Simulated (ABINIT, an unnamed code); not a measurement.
# LiCl (P6_3mc): one start, several treatments of the self-energy

How much does the gap of LiCl (P6_3mc) depend on the approximation to the self-energy?

Calculated with ABINIT 10.8.3; LDA and many-body steps on it, plane waves.

## (1) Set-up

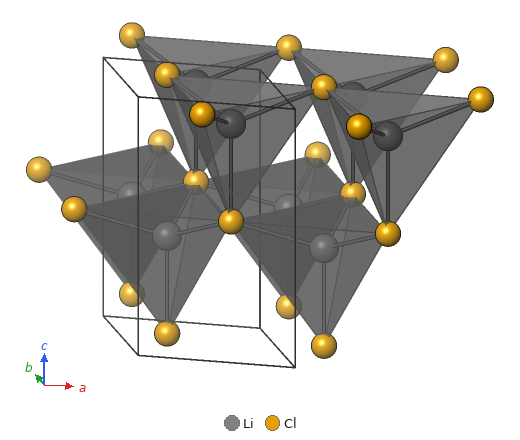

The cell as given, slightly off an axis (lithium grey, chlorine orange). 2×2×1 cells are drawn. Some periodic images of atoms are drawn too.

As a file:

```cif
data_structure
_symmetry_space_group_name_H-M 'P 1'
_symmetry_Int_Tables_number 1
_cell_length_a 3.9249
_cell_length_b 3.9249
_cell_length_c 6.3572
_cell_angle_alpha 90.000
_cell_angle_beta 90.000
_cell_angle_gamma 120.000
_cell_volume 84.81
loop_
_atom_site_label
_atom_site_type_symbol
_atom_site_fract_x
_atom_site_fract_y
_atom_site_fract_z
_atom_site_occupancy
Li1 Li 0.66667 0.33333 0.87602 1
Li2 Li 0.33333 0.66667 0.37602 1
Cl3 Cl 0.66667 0.33333 0.49898 1
Cl4 Cl 0.33333 0.66667 0.99898 1
```

The cell and positions are those that the Materials Project relaxed with its own functionals (PBE, PBE+U or r2SCAN), kept fixed. This is not the form that LiCl usually takes at ambient conditions.

## (2) Empty states on the mesh, 3×3×2 mesh, 222 bands

This step: ABINIT 10.8.3; DFT, LDA, plane waves, norm-conserving pseudopotentials.

The sums over transitions need many empty states on a uniform mesh; this step solves for them.

run.abi reads:

```
acell 3*1.0 Angstrom
rprim 
  3.924882208329 0.000000000018 0.000000000000
  -1.962441104180 3.399047699266 0.000000000000
  0.000000000000 0.000000000000 6.357161000000
ntypat 2
znucl 3 17
natom 4
typat 1 1 2 2
xred 
  0.666666666667 0.333333333333 0.876017000000
  0.333333333333 0.666666666667 0.376017000000
  0.666666666667 0.333333333333 0.498984000000
  0.333333333333 0.666666666667 0.998984000000
pp_dirpath "pseudos"
pseudos "Li.upf, Cl.upf"
ecut 33
ngkpt 3 3 2
nshiftk 1
shiftk 0 0 0
kptopt 1
chksymbreak 0
iscf -2
irdden 1
istwfk *1
nband 222
nbdbuf 20
tolwfr 1e-09
nstep 60
prtvol 0
indata_prefix "in"
outdata_prefix "out"
tmpdata_prefix "tmp"
```

Started as:

```
> OMP_NUM_THREADS=1 mpirun -n 4 abinit run.abi > log
```

Numbers of over 12 decimals in the logs are rounded to 6 here.

The log of the run:

```text
.Version 10.8.3 of ABINIT. v10.8.2 released Aug 2026.

 Symmetries : space group P6_3 m c (#186); Bravais hP (primitive hexag.)
[... echo of the input left out ...]
== DATASET  1 ==================================================================
-   mpi_nproc: 4, omp_nthreads: 1 (-1 if OMP is not activated)

--- !DatasetInfo
iteration_state: {dtset: 1, }
dimensions: {natom: 4, nkpt: 6, mband: 222, nsppol: 1, nspinor: 1, nspden: 1, mpw: 5228, }
cutoff_energies: {ecut:  33.0, pawecutdg:  -1.0, }
[...]
3.44101    3.44101    3.45866    3.46131    3.51500    3.51815    3.51815    3.54670
   3.54670    3.57537    3.60798    3.60799    3.61495    3.63931    3.63933    3.64250
   3.64885    3.64907    3.65388    3.65493    3.67635    3.69790
 prteigrs : prtvol=0 or 1, do not print more k-points.

== END DATASET(S) ==============================================================
================================================================================

 -outvars: echo values of variables after computation  --------
            nband         222
             nkpt           6
          spgroup         186
 [... the other variables as echoed above ...]

 Calculation completed.
```

Wall time 95 s (4 MPI ranks of Arm Neoverse V1, shared host); peak memory 0.48 GiB; 6.3 min of CPU time.

This step gave:

```yaml
gap: 5.518 eV
k_of_the_valence_top: 0, 0, 0
k_of_the_conduction_bottom: 0, 0, 0
least_direct_gap: 5.518 eV
k_points_computed: 6
lowest_point_of_the_top_converged_band_above_the_valence_top: 94.7324 eV
```

On this mesh the gap is 5.518 eV.

The density comes from a self-consistent run that is not shown.

## (3) Screening, 3×3×2 mesh, 88 bands, screening to 114.3 eV

The RPA dielectric matrix is built and inverted for each q.

This step: RPA screening on LDA, plane waves, norm-conserving pseudopotentials.

run.abi: that of step 2 with these lines changed.

```diff
@@ -22,10 +22,11 @@
 chksymbreak 0
-iscf -2
-irdden 1
 istwfk *1
-nband 222
-nbdbuf 20
-tolwfr 1e-09
-nstep 60
-prtvol 0
+occopt 1
+irdwfk 1
+optdriver 3
+nband 88
+ecuteps 4.2
+inclvkb 2
+awtr 1
+symchi 1
 indata_prefix "in"
```

The log of the run:

```text
.Version 10.8.3 of ABINIT. v10.8.2 released Aug 2026.

 Symmetries : space group P6_3 m c (#186); Bravais hP (primitive hexag.)
[... echo of the input left out ...]
== DATASET  1 ==================================================================
-   mpi_nproc: 4, omp_nthreads: 1 (-1 if OMP is not activated)

--- !DatasetInfo
iteration_state: {dtset: 1, }
dimensions: {natom: 4, nkpt: 6, mband: 88, nsppol: 1, nspinor: 1, nspden: 1, mpw: 5228, }
cutoff_energies: {ecut:  33.0, pawecutdg:  -1.0, }
electrons: {nelect:   2.00000000E+01, charge:   0.00000000E+00, occopt:   1.00000000E+00, tsmear:   1.00000000E-02, }

 SCREENING: Calculation of the susceptibility and dielectric matrices

 Based on a program developped by R.W. Godby, V. Olevano, G. Onida, and L. Reining.
 Incorporated in ABINIT by V. Olevano, G.-M. Rignanese, and M. Torrent.
.Using double precision arithmetic ; gwpc =  8

[... cell and pseudopotentials left out ...]
--------------------------------------------------------------------------------

 ==== K-mesh for the wavefunctions ====
 Number of points in the irreducible wedge :     6
[... list of points left out ...]
 Together with 12 symmetry operations and time-reversal symmetry
 yields    18 points in the full Brillouin Zone.

 ==== Q-mesh for the screening function ====
 Number of points in the irreducible wedge :     6
[... list of points left out ...]
 Together with 12 symmetry operations and time-reversal symmetry
 yields    18 points in the full Brillouin Zone.

 setmesh: FFT mesh size selected  =    30x   30x   48
          total number of points  =        43200

 vcoul_init : cutoff-mode = AUXILIARY_FUNCTION
 q-points for optical limit:   1
     1)      0.000010    0.000020    0.000030

- screening: taking advantage of time-reversal symmetry
- Maximum band index for partially occupied states nbvw = 10
- Remaining bands to be divided among processors   nbcw = 78
- Number of bands treated by each node ~19

 Number of electrons calculated from density =   20.0000; Expected =   20.0000
 average of density, n =  0.034945
 r_s =    1.8975
 omega_plasma =   18.0322 [eV]

 calculating chi0 at frequencies [eV] :
  1    0.000000E+00    0.000000E+00
  2    0.000000E+00    1.803220E+01

--------------------------------------------------------------------------------
  q-point number  1        q = ( 0.000000, 0.000000, 0.000000) [r.l.u.]
--------------------------------------------------------------------------------
[... chi0 elements left out ...]
 For q-point:  0.000010 0.000020 0.000030
  dielectric constant =   2.4419
  dielectric constant without local fields =   2.8921

  Average fulfillment of the sum rule on Im[epsilon] for q-point    1 :     64.54  [%]
[... wings left out ...]
  q-point number  2        q = ( 0.333333, 0.000000, 0.000000) [r.l.u.]
--------------------------------------------------------------------------------
[... chi0 elements left out ...]
  Average fulfillment of the sum rule on Im[epsilon] for q-point    2 :     69.16  [%]

 [... 4 further q-points ...]
```

Wall time 12 s (4 MPI ranks); peak memory 0.96 GiB; 48 s of CPU time.

This step gave:

| Quantity | Value |
| --- | --- |
| ε∞ with local fields, on this mesh, along the program's q direction | 2.442 |
| the same without local fields | 2.892 |
| plasma frequency | 18.03 eV |
| plane waves in the screening matrix | 245 |

Local fields lower ε∞ by 16 %. On a Γ-centred mesh this coarse the value itself is usually too large, while a short band sum pulls it down.

## (4) G0W0, Godby-Needs plasmon pole

The self-energy is evaluated for the states that the input lists, and the levels follow from it, in one-shot runs by the linearised quasiparticle equation.

This step: G0W0 on LDA, plane waves, norm-conserving pseudopotentials.

run.abi: that of step 3 with these lines changed.

```diff
@@ -25,8 +25,15 @@
 irdwfk 1
-optdriver 3
+optdriver 4
 nband 88
+gwcalctyp 0
+ecutsigx 33
+symsigma 1
+nkptgw 1
+kptgw 
+  0.0000000000 0.0000000000 0.0000000000
+bdgw 
+  8 12
 ecuteps 4.2
-inclvkb 2
-awtr 1
-symchi 1
+irdscr 1
+ppmodel 1
 indata_prefix "in"
```

The log of the run:

```text
.Version 10.8.3 of ABINIT. v10.8.2 released Aug 2026.

 Symmetries : space group P6_3 m c (#186); Bravais hP (primitive hexag.)
[... echo of the input left out ...]
== DATASET  1 ==================================================================
-   mpi_nproc: 4, omp_nthreads: 1 (-1 if OMP is not activated)

--- !DatasetInfo
iteration_state: {dtset: 1, }
dimensions: {natom: 4, nkpt: 6, mband: 88, nsppol: 1, nspinor: 1, nspden: 1, mpw: 5228, }
cutoff_energies: {ecut:  33.0, pawecutdg:  -1.0, }
electrons: {nelect:   2.00000000E+01, charge:   0.00000000E+00, occopt:   1.00000000E+00, tsmear:   1.00000000E-02, }

 SIGMA: Calculation of the GW corrections

 Based on a program developped by R.W. Godby, V. Olevano, G. Onida, and L. Reining.
 Incorporated in ABINIT by V. Olevano, G.-M. Rignanese, and M. Torrent.
.Using double precision arithmetic ; gwpc =  8

[... cell and pseudopotentials left out ...]
--------------------------------------------------------------------------------

 ==== K-mesh for the wavefunctions ====
 Number of points in the irreducible wedge :     6
[... list of points left out ...]
 Together with 12 symmetry operations and time-reversal symmetry
 yields    18 points in the full Brillouin Zone.

 ==== Q-mesh for screening function ====
 Number of points in the irreducible wedge :     6
[... list of points left out ...]
 Together with 12 symmetry operations and time-reversal symmetry
 yields    18 points in the full Brillouin Zone.

 vcoul_init : cutoff-mode = AUXILIARY_FUNCTION
 q-points for optical limit:   1
     1)      0.000010    0.000020    0.000030
 setmesh: FFT mesh size selected  =    36x   36x   64
          total number of points  =        82944

 Number of electrons calculated from density =   20.0000; Expected =   20.0000
 average of density, n =  0.034945
 r_s =    1.8975
 omega_plasma =   18.0322 [eV]

 === KS Band Gaps ===
  >>>> For spin  1
   Minimum direct gap =   5.5178 [eV], located at k-point      :   0.0000  0.0000  0.0000
   Fundamental gap    =   5.5178 [eV], Top of valence bands at :   0.0000  0.0000  0.0000
                                       Bottom of conduction at :   0.0000  0.0000  0.0000
 SIGMA fundamental parameters:
 PLASMON POLE MODEL  1
 number of plane-waves for SigmaX                 5203
 number of plane-waves for SigmaC and W            245
 number of plane-waves for wavefunctions          5203
 number of bands                                    88
 number of independent spin polarizations            1
 number of spinorial components                      1
 number of k-points in IBZ                           6
 number of q-points in IBZ                           6
 number of symmetry operations                      12
 number of k-points in BZ                           18
 number of q-points in BZ                           18
 number of frequencies for dSigma/dE                 9
 frequency step for dSigma/dE [eV]                0.25
 number of omega for Sigma on real axis              0
 max omega for Sigma on real axis  [eV]           0.00
 zcut for avoiding poles [eV]                     0.10

 EPSILON^-1 parameters (SCR file):
 dimension of the eps^-1 matrix on file            245
 dimension of the eps^-1 matrix used               245
 number of plane-waves for wavefunctions          5203
 number of bands                                    88
 number of q-points in IBZ                           6
 number of frequencies                               2
 number of real frequencies                          1
 number of imag frequencies                          1

 matrix elements of self-energy operator (all in [eV])

 Perturbative Calculation

--- !SelfEnergy_ee
iteration_state: {dtset: 1, }
kpoint     : [   0.000,    0.000,    0.000, ]
spin       : 1
KS_gap     :    5.518
QP_gap     :    8.517
Delta_QP_KS:    3.000
data: !SigmaeeData |
     Band     E0 <VxcDFT>   SigX SigC(E0)      Z dSigC/dE  Sig(E)    E-E0       E
        8  -1.808 -14.293 -18.667   2.244   0.808  -0.237 -16.014  -1.721  -3.530
        9  -1.808 -14.293 -18.667   2.244   0.808  -0.237 -16.014  -1.721  -3.530
       10  -1.790 -14.304 -18.616   2.224   0.808  -0.237 -15.992  -1.687  -3.477
       11   3.728  -7.876  -3.504  -2.845   0.859  -0.164  -6.564   1.312   5.040
       12   6.014  -8.461  -3.676  -2.927   0.856  -0.168  -6.871   1.591   7.605

== END DATASET(S) ==============================================================
================================================================================

 -outvars: echo values of variables after computation  --------
           etotal      0.0000000000E+00
            nband          88
             nkpt           6
          spgroup         186
 [... the other variables as echoed above ...]

 Calculation completed.
```

The job ended after 4.3 s (4 MPI ranks; peak memory 0.68 GiB).

This step gave:

| Property | Result |
| --- | --- |
| G0W0 gap on the points computed | 8.517 eV |
| starting gap on the mesh | 5.518 eV |
| k of the valence top | 0, 0, 0 |
| k of the conduction bottom | 0, 0, 0 |
| Z at the valence top | 0.808 |
| Z at the conduction bottom | 0.859 |
| least direct G0W0 gap on the computed points | 8.517 eV |

The gap on the mesh goes from 5.52 eV to 8.52 eV, a correction of +3.00 eV.

## (5) G0W0, Hybertsen-Louie plasmon pole

run.abi: that of step 4 with these lines changed.

```diff
@@ -37,3 +37,3 @@
 irdscr 1
-ppmodel 1
+ppmodel 2
 indata_prefix "in"
```

The log of the run:

```text
.Version 10.8.3 of ABINIT. v10.8.2 released Aug 2026.

 Symmetries : space group P6_3 m c (#186); Bravais hP (primitive hexag.)
[... echo of the input left out ...]
== DATASET  1 ==================================================================
-   mpi_nproc: 4, omp_nthreads: 1 (-1 if OMP is not activated)

--- !DatasetInfo
iteration_state: {dtset: 1, }
dimensions: {natom: 4, nkpt: 6, mband: 88, nsppol: 1, nspinor: 1, nspden: 1, mpw: 5228, }
cutoff_energies: {ecut:  33.0, pawecutdg:  -1.0, }
electrons: {nelect:   2.00000000E+01, charge:   0.00000000E+00, occopt:   1.00000000E+00, tsmear:   1.00000000E-02, }

 SIGMA: Calculation of the GW corrections

 Based on a program developped by R.W. Godby, V. Olevano, G. Onida, and L. Reining.
 Incorporated in ABINIT by V. Olevano, G.-M. Rignanese, and M. Torrent.
.Using double precision arithmetic ; gwpc =  8

[... cell and pseudopotentials left out ...]
--------------------------------------------------------------------------------

 ==== K-mesh for the wavefunctions ====
 Number of points in the irreducible wedge :     6
[... list of points left out ...]
 Together with 12 symmetry operations and time-reversal symmetry
 yields    18 points in the full Brillouin Zone.

 ==== Q-mesh for screening function ====
 Number of points in the irreducible wedge :     6
[... list of points left out ...]
 Together with 12 symmetry operations and time-reversal symmetry
 yields    18 points in the full Brillouin Zone.

 vcoul_init : cutoff-mode = AUXILIARY_FUNCTION
 q-points for optical limit:   1
     1)      0.000010    0.000020    0.000030
 setmesh: FFT mesh size selected  =    36x   36x   64
          total number of points  =        82944

 Number of electrons calculated from density =   20.0000; Expected =   20.0000
[...]
number of q-points in IBZ                           6
 number of symmetry operations                      12
 number of k-points in BZ                           18
 number of q-points in BZ                           18
 number of frequencies for dSigma/dE                 9
 frequency step for dSigma/dE [eV]                0.25
 number of omega for Sigma on real axis              0
 max omega for Sigma on real axis  [eV]           0.00
 zcut for avoiding poles [eV]                     0.10

 EPSILON^-1 parameters (SCR file):
 dimension of the eps^-1 matrix on file            245
 dimension of the eps^-1 matrix used               245
 number of plane-waves for wavefunctions          5203
 number of bands                                    88
 number of q-points in IBZ                           6
 number of frequencies                               2
 number of real frequencies                          1
 number of imag frequencies                          1

 matrix elements of self-energy operator (all in [eV])

 Perturbative Calculation

--- !SelfEnergy_ee
iteration_state: {dtset: 1, }
kpoint     : [   0.000,    0.000,    0.000, ]
spin       : 1
KS_gap     :    5.518
QP_gap     :    8.709
Delta_QP_KS:    3.191
data: !SigmaeeData |
     Band     E0 <VxcDFT>   SigX SigC(E0)      Z dSigC/dE  Sig(E)    E-E0       E
        8  -1.808 -14.293 -18.667   1.977   0.848  -0.179 -16.326  -2.033  -3.841
        9  -1.808 -14.293 -18.667   1.977   0.848  -0.179 -16.326  -2.033  -3.841
       10  -1.790 -14.304 -18.616   1.977   0.848  -0.179 -16.284  -1.980  -3.770
       11   3.728  -7.876  -3.504  -3.008   0.888  -0.126  -6.665   1.211   4.939
       12   6.014  -8.461  -3.676  -3.081   0.886  -0.129  -6.951   1.511   7.524

== END DATASET(S) ==============================================================
================================================================================

 -outvars: echo values of variables after computation  --------
           etotal      0.0000000000E+00
            nband          88
             nkpt           6
          spgroup         186
 [... the other variables as echoed above ...]

 Calculation completed.
```

Wall time 4.2 s (4 MPI ranks); peak memory 0.66 GiB.

Numbers from this step:

```
G0W0 gap on the points computed              : 8.709 eV
starting gap on the mesh                     : 5.518 eV
k of the valence top                         : 0, 0, 0
k of the conduction bottom                   : 0, 0, 0
Z at the valence top                         : 0.848
Z at the conduction bottom                   : 0.888
least direct G0W0 gap on the computed points : 8.709 eV
```

Against G0W0 in ABINIT (3×3×2 mesh, 88 bands, screening to 114.3 eV, Godby-Needs plasmon pole), the gap moves by +0.192 eV.

## (6) G0W0, Engel-Farid plasmon pole

run.abi: that of step 5 with these lines changed.

```diff
@@ -37,3 +37,3 @@
 irdscr 1
-ppmodel 2
+ppmodel 4
 indata_prefix "in"
```

The log of the run:

```text
.Version 10.8.3 of ABINIT. v10.8.2 released Aug 2026.

 Symmetries : space group P6_3 m c (#186); Bravais hP (primitive hexag.)
[... echo of the input left out ...]
== DATASET  1 ==================================================================
-   mpi_nproc: 4, omp_nthreads: 1 (-1 if OMP is not activated)

--- !DatasetInfo
iteration_state: {dtset: 1, }
dimensions: {natom: 4, nkpt: 6, mband: 88, nsppol: 1, nspinor: 1, nspden: 1, mpw: 5228, }
cutoff_energies: {ecut:  33.0, pawecutdg:  -1.0, }
[...]
10  -1.790 -14.304 -18.616   2.040   0.823  -0.215 -16.173  -1.869  -3.659
       11   3.728  -7.876  -3.504  -2.959   0.871  -0.148  -6.646   1.230   4.958
       12   6.014  -8.461  -3.676  -3.019   0.868  -0.152  -6.928   1.533   7.547

== END DATASET(S) ==============================================================
================================================================================

 -outvars: echo values of variables after computation  --------
           etotal      0.0000000000E+00
            nband          88
             nkpt           6
          spgroup         186
 [... the other variables as echoed above ...]

 Calculation completed.
```

Wall time 3.4 s (4 MPI ranks); peak memory 0.73 GiB.

Numbers from this step:

| Property | Result |
| --- | --- |
| G0W0 gap on the points computed | 8.617 eV |
| starting gap on the mesh | 5.518 eV |
| k of the valence top | 0, 0, 0 |
| k of the conduction bottom | 0, 0, 0 |
| least direct G0W0 gap on the computed points | 8.617 eV |

Against G0W0 in ABINIT (3×3×2 mesh, 88 bands, screening to 114.3 eV, Godby-Needs plasmon pole), the gap moves by +0.100 eV.

[end of part 1 of 2]

[Paths, hosts, dates, memory and timing lines, banners, echoed tables and standing remarks are left out of the program output.]

[Logs are printed without paths, hosts, clocks, repeated set-up lines and the standing remarks that a program may print on its own settings, such as how far it seeks lower states.]

[Runs of the session that timed out or met a known fault of the program may be left out.]

[Hosts, paths, dates, database ids (printed as entryN), source tags and the programs' standing remarks are cut or masked in the printed files.]

[G0W0 gaps are taken among the corrected bands and points alone; a level outside them can change the order at an edge.]

[Where the unnamed code stands beside ABINIT at settings called matched, ABINIT's density can come from a denser mesh and the files from another edition; pairs whose starting gaps differed by over 0.03 eV were left out, so agreement reads better than it is.]
